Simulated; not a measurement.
# Unfolded bands of ScIn₃

ScIn₃ in the cubic space group Pm3̄m; a = 4.460 Å. Its primitive cell is four times as large as that of a simpler lattice with one atom a cell, if the elements that take turns on its sites are counted as one. Each dot is a state; its area is the share of a small-cell state that it holds at that k. Calculated with the r²SCAN functional (a plane-wave cutoff of 500 eV and 8 × 8 × 8 k-points). Zero is the Fermi level. Labels are those of the small cell's zone, taken as ideal.

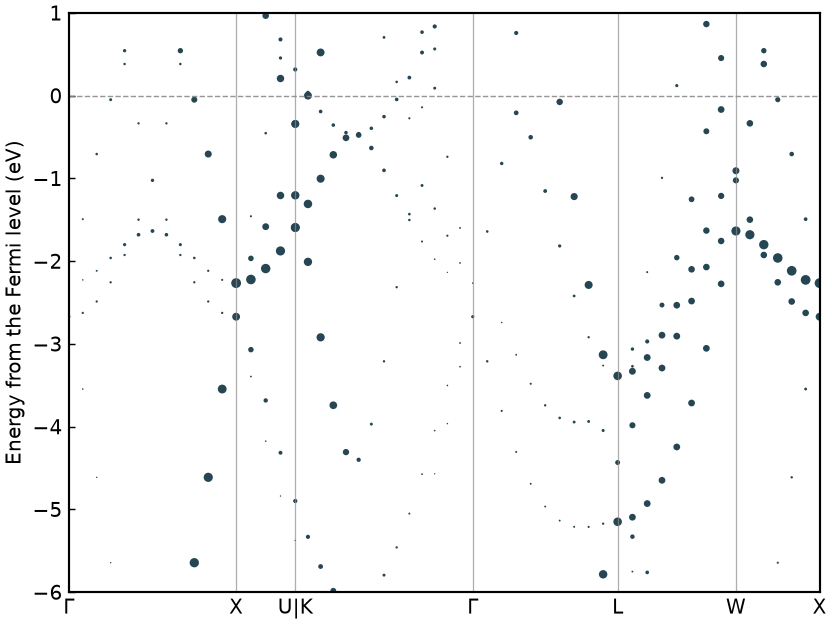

Levels that hold at least 0.8 of a state, those at one energy counted together, carry 24 % of the filled weight down to −5.0 eV, fragments under one half 50 %. Parts of the simple lattice's bands survive, others are split by the order. Deeper bands aren't counted, and may be mixed less or more.

## Questions

1. Why are some of the bands faint?

## Answers

1. The true cell is four times as large, so four wave vectors of the small cell fold onto one, and the order mixes their states. A state's shares over them add up to one. A state that is faint here has its weight at the others.

The run has no spin–orbit coupling, which matters for In.

Measured cost: 8.6 s on 4 threads of Intel Xeon Platinum 8488C (Sapphire Rapids), shared host (SCF, states at listed k-points, bands and DOS, r2SCAN, ScIn3, 4 atoms, k-mesh 8×8×8, cutoff 500 eV, dense mesh 12×12×12).
